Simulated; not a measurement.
# The crystal structure of Lu₂CCl₂

Lu₂CCl₂, trigonal, space group R3̄m (No. 166); a = 3.557 Å and c = 28.365 Å. Cell and atoms were relaxed with PBEsol.

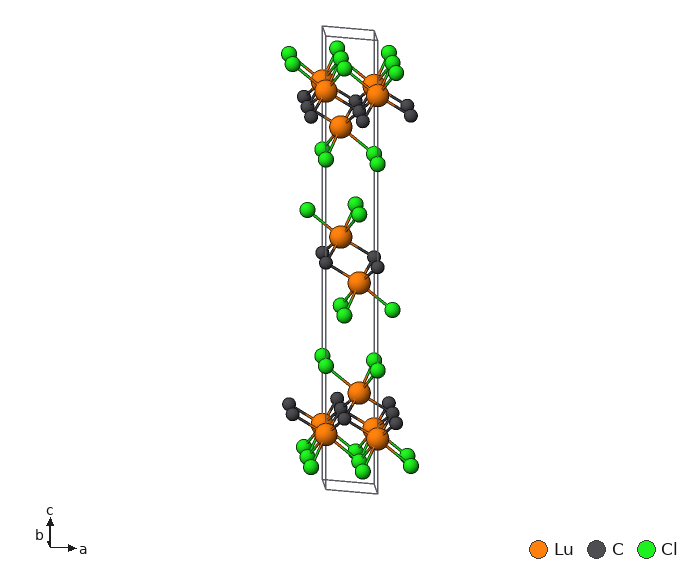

Thin lines mark the conventional cell. Atoms beyond the cell are drawn where they complete the neighbours of those inside.

Each Lu has three C and three Cl neighbours, three at 2.42 Å and three at 2.67 Å, at the corners of a distorted octahedron. Each C is bound to six Lu. Each Cl is bound to three Lu. The bonds drawn link the atoms into layers; none run from one layer to the next.

With 3 formula units in a cell of 310.8 Å³ the density is 6.94 g/cm³. The structure is taken as given: this run doesn't tell whether it is the form that the compound takes at room conditions.

The run (cell relaxation, PBEsol, Lu2CCl2, 5 atoms, k-mesh 9×9×9, cutoff 420 eV) took 3.6 min on 1 thread of Arm Neoverse V2, shared host.
